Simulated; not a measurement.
# Run report: ThIrSi, density-of-states calculation

- system: ThIrSi (6 atoms in the cell)
- method: DFT PBE+U by linear response, scalar-relativistic, plane waves, PAW, no spin polarisation

The structure derives from a Materials Project entry. It belongs to a series of runs on one base structure; here: U by linear-response. Figures and captions count atoms from 1; the log counts them from 0 in places.

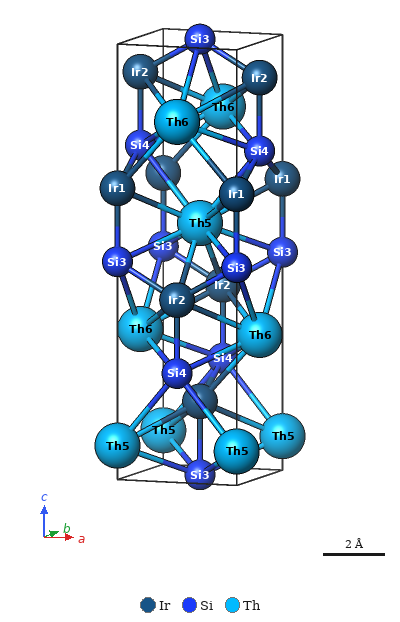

**Figure 1.** The input geometry (ball-and-stick view of the cell 2 times as large as that of the calculation, set on its symmetry axes, seen slightly off an axis; atoms are numbered from 1 in the order of the input).

### Input
```yaml
crystal:
  lattice:
    - [-2.0944699796, 2.0944699796, 7.2019379542]
    - [2.0944699796, -2.0944699796, 7.2019379542]
    - [2.0944699796, 2.0944699796, -7.2019379542]
  atoms:
    - { symbol: Ir, position: [0.6687182757, 0.6687182757, 0.0] }
    - { symbol: Ir, position: [0.4187182757, 0.9187182757, 0.5] }
    - { symbol: Si, position: [0.5002862998, 0.5002862998, 0.0] }
    - { symbol: Si, position: [0.2502862998, 0.7502862998, 0.5] }
    - { symbol: Th, position: [0.0779954246, 0.0779954246, 0.0] }
    - { symbol: Th, position: [0.8279954246, 0.3279954246, 0.5] }
basis:
  ecutwfc: 420
  ecutrho_ratio: 4
kpoints:
  mp_grid: { grid: [8, 8, 8] }
hamiltonian:
  xc: pbe
  hubbard:
    sites: [{ species: Th, l: f, u_eff: linear-response }]
    lr: { qmesh: [1, 1, 1] }
scf:
  occupations: { method: gaussian, width: 0.05 }
output:
  forces: true
  stress: true
  eigenvalues: true
  populations: true
  hubbard: { sites: [{ species: Th, l: f }] }
  dos: { projected: true, de: 0.02 }
  write_density: true
  write_potential: true
  elf: true
  volumetric_format: npy
```

Run on 8 threads of Arm Neoverse V2, 24 GiB of memory available, shared host.

Launched with:
```bash
dft run input.yaml --threads 8 --pin off --max-ram 12288MiB --backend cpu --events-out ev --progress --plain --runs-dir out
```

### Output
```
Warning: output.stress: scf.convergence.dr2_threshold = 1e-7 eV (the SCF's general default) is looser than the 6e-10 eV advised for a printed stress (1e-10 eV for each atom of the cell: 6). What an SCF threshold leaves in a stress goes as its square root, and in the free energy as the threshold itself, and one threshold admits the most on a small cell: of the crystals measured, under no hybrid functional and no lock of the moments, on runs that ended without the residual-converged pass, on stresses that held no estimate of that error, the worst erred by over 100 MPa in a component at 1e-7 eV an atom and by under 5 at 1e-10. Set scf.convergence.dr2_threshold to 6e-10 eV or tighter. The threshold is an SCF's pass mark: one that does not reach it within its budget of iterations ends unconverged, or closes short of it on a stop that the run arms, and scf.convergence.dr2_threshold's page says what that costs each kind of run
basis.fft_grid_basis auto: the FFT boxes are laid along the combinations [[1, -1, 0], [0, 1, 0], [1, 0, 1]] of the cell's own vectors, 5.924, 7.787 and 4.189 Å long. The dense box has 40×54×30 points. Along the cell's own vectors, as sized, it would have 54×54×54, 2.43 times as many. Of the 8 symmetry operations that the crystal satisfies within crystal.symmetry.tolerance (time reversal apart; of a slab, those that keep its plane) the dense box along the cell's own vectors carries 8, and the one as laid loses 7 of those. basis.fft_grid_basis: typed keeps the cell's own vectors: state it where this run's energies or levels are differenced outside the engine with another run's, or held beside a run that keeps those vectors. Those combinations have planes normal to reciprocal vector 3, as the cell's own vectors have. Each planar average written beside output.write_density, output.write_potential has a row for each plane of the box: 30. The volumetric files lie along those combinations, not along the cell's own vectors: a cube or XSF file states them, and fields.json those of NumPy files.
Ir: projections on atomic orbitals take those of the free atom [Kr 4d10 4f14] 5s2 5p6 5d7 6s2, of charge +0.00 (hamiltonian.pseudopotentials.projection_atoms); the dataset's partial waves leave at most 8.4e-5 of an orbital's norm unspanned inside its sphere
Si: projections on atomic orbitals take those of the free atom [Ne] 3s2 3p2, of charge +0.00 (hamiltonian.pseudopotentials.projection_atoms); the dataset's partial waves leave at most 6.1e-8 of an orbital's norm unspanned inside its sphere
Th: projections on atomic orbitals take those of the free atom [Xe 4f14 5d10] 5f0 6s2 6p6 6d2 7s2, of charge +0.00 (hamiltonian.pseudopotentials.projection_atoms); the dataset's partial waves leave at most 9.8e-5 of an orbital's norm unspanned inside its sphere
Engine: dft, aarch64-unknown-linux-gnu
Pseudopotentials: kind: paw
Pseudopotential: Ir, paw, valence charge 17, recommended cutoff 420 eV (normal), Ir.paw
Pseudopotential: Si, paw, valence charge 4, recommended cutoff 420 eV (normal), Si.paw
Pseudopotential: Th, paw, valence charge 12, recommended cutoff 420 eV (normal), Th.paw
Functional definition: PBE
  parameter kappa = 0.804
  parameter beta = 0.06672455060314922
  exchange = pbe_x(kappa = kappa, mu = beta*pi^2/3)
  correlation = pbe_c(beta = beta)
davidson cushion auto → on  (block headroom 7 < Hubbard manifold empty extent 14; pin scf.eigensolver.cushion to override)
LR-U cycle 1: input U_eff = [0.000, 0.000] eV
Crystal: 6 atoms, lattice volume = 126.374 Å³
Basis set: ecut = 420 eV, 2437 PW (Γ), FFT grids on a1−a2, a2, a1+a3, exchange–correlation on 80×108×60 points (8 copies of the dense FFT grid, shifted against one another)
Bands: 40, of which v1, the nominal top of the filled ones, is band 33 counted from 1 (32 counted from 0)
Symmetry: 8 space group operations
Space group: I41md (ITA 109), of the structure as read, at distance tolerance 5.0e-5 Å
k-points: 59 of 512 (time reversal used)
Non-local potential: Ir, projectors of the file, l = 0: 3, l = 1: 2, l = 2: 2, l = 3: 1
Non-local potential: Si, projectors of the file, l = 0: 2, l = 1: 2, l = 2: 2
Non-local potential: Th, projectors of the file, l = 0: 3, l = 1: 2, l = 2: 2, l = 3: 3
PAW form: soft (Blöchl's): semilocal exchange-correlation on the pseudo side does not see the compensation charge
PAW one-centre angular grid: Ir, 590 points (default); XC on 64 Gauss nodes
PAW one-centre angular grid: Si, 110 points (default); XC on 64 Gauss nodes
PAW one-centre angular grid: Th, 590 points (default); XC on 64 Gauss nodes
Initial density: superposition of atomic densities (chi_scale 0.1, normalization cell, long waves of neutral atoms under a Hubbard term (reshape's long-wave potential 0.00 eV rms, cloud 3.47 Å wide))
Initial wavefunctions: pseudopotential atomic-orbital guess
Functional: x = pbe(κ = 0.804, μ = 0.2195149727645171), c = pbe(β = 0.06672455060314922)
iter 1 solved again at ethr=1.32e-2 eV; its pass at ethr=1.00e-1 eV (dr2=8.71e0 eV) is discarded
SCF iter   1: F=—  HF=-51617.081205 eV  |F-HF|=—  |Δ(HF+E_count)|=         —  Δρ=6.89e-2  dr2=8.71e0  ethr=1.32e-2  ⟨swp⟩=2.8  Hψ=13031  notcnv=0
preconditioner: auto → Kerker (q_TF=auto, 2.448 Å⁻¹)  [metal: Δε(μ)=0.003 eV  Ē_g=8.383 eV  σ=0.050 eV  W_gap=0.03  n_scr=32 (ndim 8)  ℏωp=22.4 eV  f_vac=0.000  D(μ)=7.67/eV (n_scr^D=62)]
iter 2 solved again at ethr=1.01e-3 eV; its pass at ethr=1.32e-2 eV (dr2=6.67e-1 eV) is discarded
SCF iter   2: F=—  HF=-51615.765146 eV  |F-HF|=—  |Δ(HF+E_count)|=    1.32e0  Δρ=1.86e-2  dr2=8.08e-1  ethr=1.01e-3  ⟨swp⟩=6.0  Hψ=12969  notcnv=0  defer=21
eigensolver tolerance schedule calibrated: the retry pair's looser diagonalisation under-reported the residual by θ = 0.17 (0.16/decade); ethr = c·dr2/N_el runs at the constant in force after the calibration composes with the one it found (an armed cap, an earlier calibration), c = 4.1e-2
SCF iter   3: F=—  HF=-51615.691392 eV  |F-HF|=—  |Δ(HF+E_count)|=   7.38e-2  Δρ=1.16e-2  dr2=2.43e-1  ethr=4.98e-4  ⟨swp⟩=3.9  Hψ=5530  notcnv=0
SCF iter   4: F=—  HF=-51615.678267 eV  |F-HF|=—  |Δ(HF+E_count)|=   1.31e-2  Δρ=6.18e-3  dr2=9.66e-2  ethr=1.50e-4  ⟨swp⟩=5.5  Hψ=8464  notcnv=0
SCF iter   5: F=—  HF=-51615.664301 eV  |F-HF|=—  |Δ(HF+E_count)|=   1.40e-2  Δρ=6.57e-4  dr2=7.86e-4  ethr=5.96e-5  ⟨swp⟩=4.9  Hψ=7153  notcnv=0  defer=1
SCF iter   6: F=—  HF=-51615.664498 eV  |F-HF|=—  |Δ(HF+E_count)|=   1.96e-4  Δρ=2.73e-4  dr2=1.58e-4  ethr=4.85e-7  ⟨swp⟩=5.5  Hψ=8079  notcnv=0
SCF iter   7: F=—  HF=-51615.664481 eV  |F-HF|=—  |Δ(HF+E_count)|=   1.66e-5  Δρ=9.38e-5  dr2=2.17e-5  ethr=9.76e-8  ⟨swp⟩=3.9  Hψ=5829  notcnv=0
SCF iter   8: F=—  HF=-51615.664479 eV  |F-HF|=—  |Δ(HF+E_count)|=   1.75e-6  Δρ=2.33e-5  dr2=1.00e-6  ethr=1.34e-8  ⟨swp⟩=4.9  Hψ=6175  notcnv=0
SCF iter   9: F=—  HF=-51615.664479 eV  |F-HF|=—  |Δ(HF+E_count)|=   6.97e-8  Δρ=4.11e-6  dr2=2.30e-8  ethr=6.17e-10  ⟨swp⟩=4.4  Hψ=7399  notcnv=0
SCF iter  10: F=—  HF=-51615.664479 eV  |F-HF|=—  |Δ(HF+E_count)|=   2.71e-9  Δρ=2.68e-6  dr2=1.74e-8  ethr=1.42e-11  ⟨swp⟩=5.2  Hψ=7841  notcnv=0
SCF iter  11: F=—  HF=-51615.664479 eV  |F-HF|=—  |Δ(HF+E_count)|=   2.09e-9  Δρ=1.23e-6  dr2=4.01e-9  ethr=1.07e-11  ⟨swp⟩=3.0  Hψ=5014  notcnv=0
SCF iter  12: F=—  HF=-51615.664479 eV  |F-HF|=—  |Δ(HF+E_count)|=  3.64e-10  Δρ=1.85e-7  dr2=5.73e-11  ethr=2.47e-12  ⟨swp⟩=4.5  Hψ=6355  notcnv=0
SCF iter  13: F=-51615.664479 eV  HF=-51615.664479 eV  |F-HF|=7.28e-12  |Δ(HF+E_count)|=  2.18e-11  Δρ=4.41e-8  dr2=3.48e-12  ethr=1.42e-12 (applied; sched 1.00e-12)  ⟨swp⟩=2.0  Hψ=4792  notcnv=0
SCF 1 converged in 13 iterations: F = -51615.664479 eV  dr2 = 3.48e-12
  greatest PAW one-centre occupation: 1.000 electrons in one spin orbital (limit 2), on the Ir atom at site 1 (counted from 0), in its partial waves of l = 0
LR-U reference ψ shed before the perturbed-orbit SCFs — 0.09 GiB of wavefunction and exchange-operator storage released
NSCF: frozen V_eff on 59 k-points
NSCF: frozen V_eff on 95 k-points
DFPT response loops at q = (0, 0, 0) (fractional): preconditioner auto → Kerker (q_TF=auto, 2.448 Å⁻¹) (partly filled bands, converged f_vac=0.000); β = 1.00, the filter's whole step (`scf.mixing.beta` (0.50) is not read by the response loops under this deck's `scf.mixing.preconditioner`; to damp them name `kerker` or `kerker_dos`, under which they read `scf.mixing.beta`, and type it under 1.00, their step now; both keys bind the ground state too); Broyden in place of MSR1
LR-U cycle 1: largest |computed − input| of the U and V asked for = 2.0014 eV
LR-U result after 1 cycle(s), on the 1×1×1 q mesh at shift [0, 0, 0]:
  orbit [4, 5]: n₀ = 0.5945, χ₀ = -0.2787 eV⁻¹, χ = -0.1788 eV⁻¹, U = 2.001 eV (written back: yes)
  q = [0.0000, 0.0000, 0.0000], weight 1.0000: sites [4] shifted on 95 pairs of k-points with 40 bands, 7 passes, the loops' stops and last bands leave some 7.9e-5 eV⁻¹ in χ
SCF iter   1: F=—  HF=-51615.960305 eV  |F-HF|=—  |Δ(HF+E_count)|=         —  Δρ=6.41e-2  dr2=6.86e0  ethr=3.10e-3  ⟨swp⟩=6.1  Hψ=9599  notcnv=0
preconditioner: auto → Kerker (q_TF=auto, 2.448 Å⁻¹)  [metal: Δε(μ)=0.005 eV  Ē_g=8.818 eV  σ=0.050 eV  W_gap=0.05  n_scr=32 (ndim 8)  ℏωp=22.4 eV  f_vac=0.000  D(μ)=8.08/eV (n_scr^D=86)]
SCF iter   2: F=—  HF=-51614.783514 eV  |F-HF|=—  |Δ(HF+E_count)|=    1.18e0  Δρ=1.82e-2  dr2=7.19e-1  ethr=3.10e-3  ⟨swp⟩=3.0  Hψ=5206  notcnv=0  defer=123
SCF iter   3: F=—  HF=-51614.708184 eV  |F-HF|=—  |Δ(HF+E_count)|=   7.53e-2  Δρ=1.16e-2  dr2=2.16e-1  ethr=1.09e-3  ⟨swp⟩=3.0  Hψ=2716  notcnv=0  defer=123
SCF iter   4: F=—  HF=-51614.667731 eV  |F-HF|=—  |Δ(HF+E_count)|=   4.05e-2  Δρ=2.20e-3  dr2=8.54e-3  ethr=3.27e-4  ⟨swp⟩=4.0  Hψ=3894  notcnv=0  defer=124
SCF iter   5: F=—  HF=-51614.667304 eV  |F-HF|=—  |Δ(HF+E_count)|=   4.27e-4  Δρ=6.33e-4  dr2=1.16e-3  ethr=1.29e-5  ⟨swp⟩=2.5  Hψ=3470  notcnv=0  defer=125
SCF iter   6: F=—  HF=-51614.667146 eV  |F-HF|=—  |Δ(HF+E_count)|=   1.58e-4  Δρ=1.29e-4  dr2=4.14e-5  ethr=1.76e-6  ⟨swp⟩=2.0  Hψ=2961  notcnv=0  defer=125
SCF iter   7: F=—  HF=-51614.667152 eV  |F-HF|=—  |Δ(HF+E_count)|=   5.86e-6  Δρ=3.11e-5  dr2=1.89e-6  ethr=6.27e-8  ⟨swp⟩=2.4  Hψ=3379  notcnv=0  defer=125
SCF iter   8: F=—  HF=-51614.667152 eV  |F-HF|=—  |Δ(HF+E_count)|=   1.06e-7  Δρ=8.43e-6  dr2=1.97e-7  ethr=2.87e-9  ⟨swp⟩=2.2  Hψ=3323  notcnv=0  defer=125
SCF iter   9: F=-51614.667152 eV  HF=-51614.667152 eV  |F-HF|=4.29e-9  |Δ(HF+E_count)|=   2.56e-8  Δρ=1.54e-6  dr2=6.26e-9  ethr=1.52e-10  ⟨swp⟩=19.1  Hψ=18075  notcnv=0
SCF 2 converged in 9 iterations: F = -51614.667152 eV  dr2 = 6.26e-9
SCF converged after 9 iterations
Free energy (F): -51614.667152 eV
Harris-Foulkes:  -51614.667152 eV  (|F-HF|=4.29e-9)
Internal energy: -51614.660011 eV  (E = F + TS)
E sigma→0 (E₀):  -51614.663581 eV
Entropy (-TS):   -0.007141 eV (-1.190 meV/atom)
Fermi energy:    15.778650 eV
--- Per-component energies (eV) ---
  E_band       = -394.910365
  E_kinetic    = 1781.044192
  E_local      = -4547.438965  (includes V_loc(G=0)·N_el)
  E_nonlocal   = 509.360675
  E_hartree    = 1737.360982
  E_xc         = -1428.119178
  E_vxc        = -1053.830005  (∫ρ·V_xc dr)
  E_hubbard    = 0.865937  (on-site DFT+U / exact-exchange correction)
  E_vhub       = 0.836021  (the Hubbard potential's part of the band-sum identity)
  E_paw        = -43567.154602  (= ΣΔE_a)
  E_vpaw       = -559.607359  (= ΣTr[D̂ρ^β])
  E_aug_tail   = 0.000128  (compensation charges beyond the density's cutoff)
  E_ewald      = -6100.579181
  E_smearing   = -0.007141  (= −TS)
  E_closure    = -0.000000  (closes the sum)
  Σ components = -51614.667152   (vs F -51614.667152, Δ=0.00e0)
--- Forces (eV/Å), atoms counted from 1 ---
  atom   1  Ir     0.00000000     0.00000000     0.02397224
  atom   2  Ir    -0.00000000     0.00000000     0.02397224
  atom   3  Si     0.00000000     0.00000000    -0.01503897
  atom   4  Si     0.00000000    -0.00000000    -0.01503897
  atom   5  Th    -0.00000000     0.00000000    -0.00892756
  atom   6  Th    -0.00000000    -0.00000000    -0.00892756
  max |Σ_I F_I| component: 1.14e-5 eV/Å
--- Stress (GPa, compression-positive) ---
        1.325028      -0.000000       0.000000
       -0.000000       1.325028      -0.000000
        0.000000      -0.000000       0.885902
  P = ⅓ Tr σ = 1.1787 GPa (11.787 kbar)
--- Band table (eV; the first three rows and the last of 59) ---
  k-point 0: bands = ["-75.8858", "-75.8856", "-32.8732", "-32.8680", "-32.8617", "-32.8617", "-32.7120", "-32.7120", "-23.9442", "-23.9195", "-2.2315", "-1.7206", "-1.7206", "-1.6848", "-1.6848", "-1.6346", "5.8514", "7.8538", "10.2587", "11.0000", "11.8695", "11.8695", "12.0023", "12.3419", "12.8684", "12.8742", "12.8742", "13.2916", "13.5211", "15.2026", "15.2026", "15.6742", "16.2203", "16.2374", "16.2374", "16.2396", "18.1251", "18.1251", "18.3087", "18.4379"]
  k-point 1: bands = ["-75.8858", "-75.8856", "-32.8728", "-32.8681", "-32.8622", "-32.8621", "-32.7124", "-32.7123", "-23.9395", "-23.9175", "-2.1867", "-1.7898", "-1.7750", "-1.7687", "-1.7339", "-1.6287", "6.2375", "7.8758", "10.5071", "11.1402", "11.5565", "11.7675", "12.0666", "12.3472", "12.6922", "12.9268", "13.1458", "13.2261", "13.4724", "14.5125", "15.0985", "15.7761", "15.8355", "16.2985", "16.5163", "16.7282", "17.8422", "18.1884", "18.3921", "18.4498"]
  k-point 2: bands = ["-75.8858", "-75.8855", "-32.8720", "-32.8684", "-32.8632", "-32.8631", "-32.7134", "-32.7131", "-23.9287", "-23.9134", "-2.0900", "-1.9414", "-1.9049", "-1.8874", "-1.8363", "-1.6479", "7.0071", "7.8849", "10.7104", "11.1859", "11.5235", "11.8654", "11.9674", "12.2990", "12.7943", "12.9315", "13.0626", "13.3855", "13.9204", "14.2930", "14.5066", "15.1685", "15.6466", "16.0408", "16.8848", "17.0815", "17.8463", "17.9104", "18.2159", "18.4733"]
  k-point 58: bands = ["-75.8858", "-75.8858", "-32.8706", "-32.8706", "-32.8617", "-32.8617", "-32.7120", "-32.7120", "-23.9319", "-23.9319", "-1.9503", "-1.9503", "-1.7420", "-1.7420", "-1.6625", "-1.6625", "6.7312", "6.7312", "10.6772", "10.6772", "11.7102", "11.7102", "12.3508", "12.3508", "13.0667", "13.0667", "13.1154", "13.1154", "14.1974", "14.1974", "15.2065", "15.2065", "16.1769", "16.1769", "16.5139", "16.5139", "18.2251", "18.2251", "18.5794", "18.5794"]
Occupation matrices written to [file]
--- Löwdin populations: 6 sites ---
  site symbol       q [e]
     0     Ir     16.7173
     1     Ir     16.7173
     2     Si      4.2357
     3     Si      4.2357
     4     Th     11.8396
     5     Th     11.8396
  spilling = 0.006284 (of n_electrons = 66.000000)
--- Occupation matrices: 2 shells (run DFT+U table (all-electron-ortho-atomic); ε = 3.31e-4) ---
  Th4 f_5F: site group C2v (mm2)
  Th4 f_5F -      Tr n = 0.2238  λ = 0.024 0.027 0.027 0.029 0.035 0.039 0.044  [z3 0.82 A1(1.00) | yz2 0.88 B1(1.00) | xz2 0.70 B2(1.00) | x(x2-3y2) 0.70 B2(1.00) | z(x2-y2) 0.82 A1(1.00) | xyz 1.00 A2(1.00) | y(3x2-y2) 0.88 B1(1.00)]
  Th5 f_5F: site group C2v (mm2)
  Th5 f_5F -      Tr n = 0.2238  λ = 0.024 0.027 0.027 0.029 0.035 0.039 0.044  [z3 0.82 A1(1.00) | xz2 0.88 B1(1.00) | yz2 0.70 B2(1.00) | y(3x2-y2) 0.70 B2(1.00) | z(x2-y2) 0.82 A1(1.00) | xyz 1.00 A2(1.00) | x(x2-3y2) 0.88 B1(1.00)]
  Tr n, λ and their labels are of the run-group-symmetrised matrices; stabiliser: 16 of 16 elements of G0×{1,Θ} (closed), max defect 1.8e-16 at τ = 7.0e-5
```

### File populations.tsv
```
# site	symbol	l	j	q
# orbitals = lowdin
# n_electrons = 66.000000
# spilling = 0.006284
# projection_atom_Ir: [Kr 4d10 4f14] 5s2 5p6 5d7 6s2
# projection_atom_Si: [Ne] 3s2 3p2
# projection_atom_Th: [Xe 4f14 5d10] 5f0 6s2 6p6 6d2 7s2
0	Ir	0_5S	-	1.969645
0	Ir	0_6S	-	0.719192
0	Ir	1_5P	-	5.980905
0	Ir	2_5D	-	8.047592
1	Ir	0_5S	-	1.969645
1	Ir	0_6S	-	0.719192
1	Ir	1_5P	-	5.980905
1	Ir	2_5D	-	8.047592
2	Si	0_3S	-	1.282416
2	Si	1_3P	-	2.953254
3	Si	0_3S	-	1.282416
3	Si	1_3P	-	2.953254
4	Th	0_6S	-	1.942074
4	Th	0_7S	-	0.610885
4	Th	1_6P	-	5.961156
4	Th	2_6D	-	2.874552
4	Th	3_5F	-	0.450973
5	Th	0_6S	-	1.942074
5	Th	0_7S	-	0.610885
5	Th	1_6P	-	5.961156
5	Th	2_6D	-	2.874552
5	Th	3_5F	-	0.450973
```

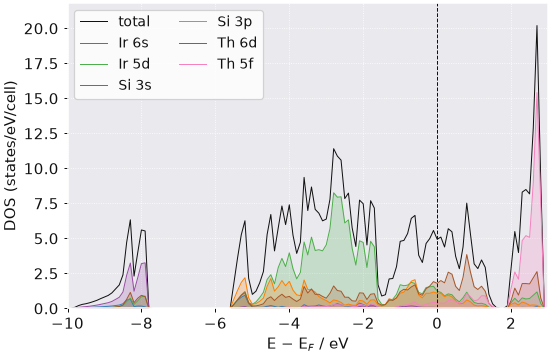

**Figure 2.** Density of states (projected on Löwdin-orthogonalised atomic shells), with energies from the Fermi level. There are states at the Fermi level: a metal at this level of theory.

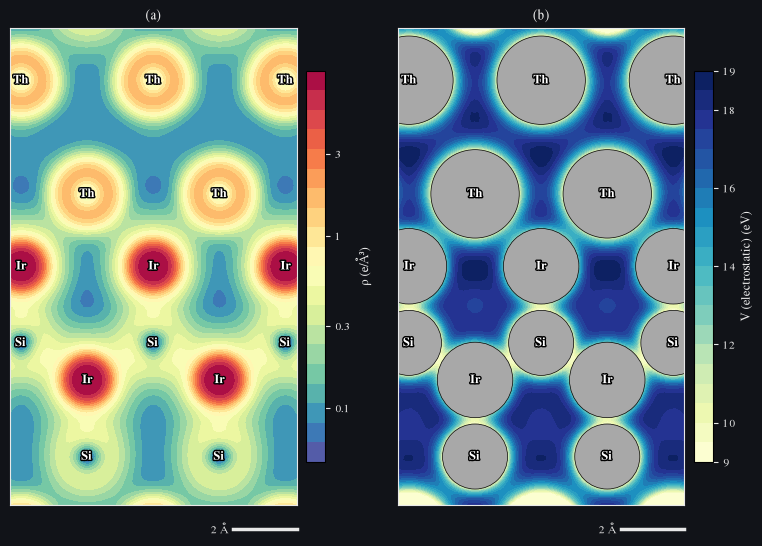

**Figure 3.** (a) valence pseudo-density; (b) electrostatic potential (local pseudopotential plus Hartree) felt by an electron on the (010) plane of the conventional cell. Grey discs, where drawn, cover atomic cores. Si–Ir (2.40 Å): ρ is about 0.62 e/Å³ halfway. Th–Ir (3.11 Å): the density is about 0.28 e/Å³ at the midpoint. Away from the nuclei the density in this plane falls to 0.08 e/Å³ at its lowest. Outside the cores the potential energy rises away from the atoms and is highest about 2.1 Å from the nearest atoms; outside the discs it spans about 10 eV, and its zero is arbitrary. The fields are those of the smooth PAW valence density.

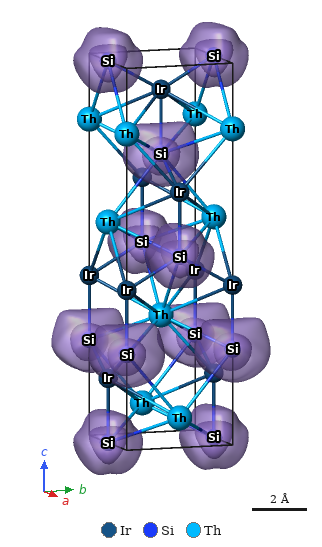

**Figure 4.** Isosurface of the electron localisation function at 0.55 (purple), seen slightly off an axis. Core shells and regions of very low density are left out. Sticks mark near contacts. The outline is the cell set on symmetry axes. Along the contacts the grid gives the following. Si–Ir (2.40 Å): the ELF is about 0.45 at the midpoint. Th–Ir (3.11 Å): the ELF is about 0.30 at the midpoint (no shared electron pair).

### Key numbers

- outcome: converged
- space group (tolerance 0.01 Å): I4₁md (109)
- electrons treated: 66
- free energy: −51614.6672 eV
- Fermi energy: 15.779 eV
- gap on the k-point mesh: none (metallic)
- pressure: 1.18 GPa
- largest force (length of the vector): 0.024 eV/Å
- wall time: 39 s (CPU time 5 min)
- peak memory: 1.5 GiB

### Notes

The program warns: the SCF threshold is looser than advised for the printed stress. Spin–orbit coupling is left out, which matters for Ir and Th.
